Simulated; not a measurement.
System: LuIO, space group P4/nmm (No. 129).

Input of the run:
```
crystal:
  lattice:
    - [3.8428606259, 0.0, 0.0]
    - [0.0, 3.8428606259, 0.0]
    - [0.0, 0.0, 9.1516096338]
  atoms:
    - { symbol: Lu, position: [0.0, 0.5, 0.3839181679] }
    - { symbol: Lu, position: [0.5, 0.0, 0.6160818321] }
    - { symbol: I, position: [0.5, 0.0, 0.1786775609] }
    - { symbol: I, position: [0.0, 0.5, 0.8213224391] }
    - { symbol: O, position: [0.0, 0.0, 0.5] }
    - { symbol: O, position: [0.5, 0.5, 0.5] }
kpoints:
  mp_grid: { grid: [6, 6, 2] }
hamiltonian:
  xc: r2scan
scf:
  occupations: { method: fixed }
dielectric: {}
```

How it was computed, with an electronic-structure code: Born effective charges by linear response at the zone centre, in units of the proton charge, Cartesian axes of the given cell; DFT, r2SCAN, plane waves, PAW. Level: r2SCAN, no spin polarisation.

- periodic directions: 3
- potentials: PAW
- wave cutoff: 500 eV
- k mesh: 6×6×2

Describe the result: the mean Born effective charge of each atom. The cases: Lu 1; Lu 2; I 1; I 2; O 1; O 2.

Lu 1 and Lu 2 share the largest size, 3.83 e, and the charges add up to 0.00 e. Lu 1 and Lu 2 are equally anisotropic; for Lu 1: its diagonal components run from 2.90 to 4.29 e.

```csv
atom,mean Born effective charge (e),Born charge xx (e),Born charge zz (e)
Lu 1,3.83,4.288,2.901
Lu 2,3.83,4.288,2.901
I 1,-1.19,-1.427,-0.728
I 2,-1.19,-1.427,-0.728
O 1,-2.63,-2.860,-2.173
O 2,-2.63,-2.860,-2.173
```

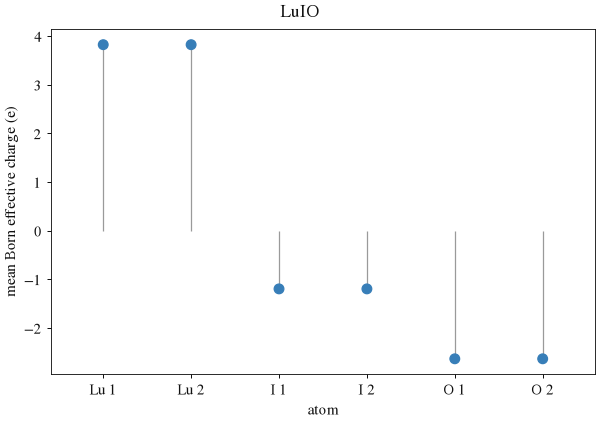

Keep in mind: empty bands loosely converged; reference bands not vouched for.
